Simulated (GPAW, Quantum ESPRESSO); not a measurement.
A computed Ag L₃-edge spectrum of one site in a crystal of Ag and I. Method: GPAW, PBE, full core hole (charged cell) in a small cell, dipole transitions, broadening that rises with energy.

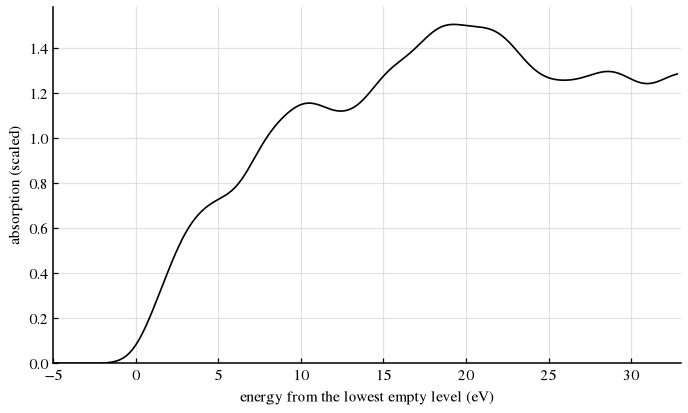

Energy from the lowest empty level; intensity scaled to a mean of 1 over the first 20 eV.

The database entry behind the starting cell differs from later determinations by our own check (about 0.3 % short), so it need not match the best structure at ambient conditions.

Q: Which coordination does this site have?

At an L edge the dipole rule selects empty d and s states; the absorber's d shell is nominally full, so the onset shows only d character mixed into the empty bands. It is atom 2 of AgI (F-43m), with 4 I at 2.80 Å (tetrahedral, site symmetry -43m). Its main maxima below 30 eV lie at 10.4 eV (1.16), 19.2 eV (1.51) and 28.6 eV (1.30). A near-edge spectrum doesn't fix the structure by itself; it is matched against candidates. Only the L₃ part is meant: spin–orbit coupling of the core level isn't computed and the L₂ copy isn't added. The script folds with a Gaussian, whereas the core hole's own line is a Lorentzian, so the onset is too steep and the first peak too high. Lifetime broadening is put in by hand, and intensities beyond about 20 eV depend on it and on the partial waves. The structure is a published determination, not relaxed.

What the underlying runs cost (GPAW, PBE, AgI, cutoff 500 eV), all on 4 MPI ranks of Arm Neoverse V2, shared host:

| run | atoms | k-mesh | spectrum's k-mesh | empty bands | core hole | wall time |
| --- | --- | --- | --- | --- | --- | --- |
| SCF | 2 | 7×7×7 | – | – | – | 5.8 s |
| core-level spectrum | 8 | 3×3×3 | 4×4×4 | 164 | FCH | 2.1 min |

[Hosts, paths, dates, database ids (printed as entryN), source tags and the programs' standing remarks are cut or masked in the printed files.]

[Lists of maxima count a maximum above −3 eV only where it reaches 4 % of the highest in the window and stands out from its surroundings by 2 % of it (1.5 % where it reaches 55 %); shoulders and weaker maxima are passed over, and of the rest the first, up to two pre-edge ones and the few strongest are named.]

[This study's Quantum ESPRESSO runs used version 7.5.]
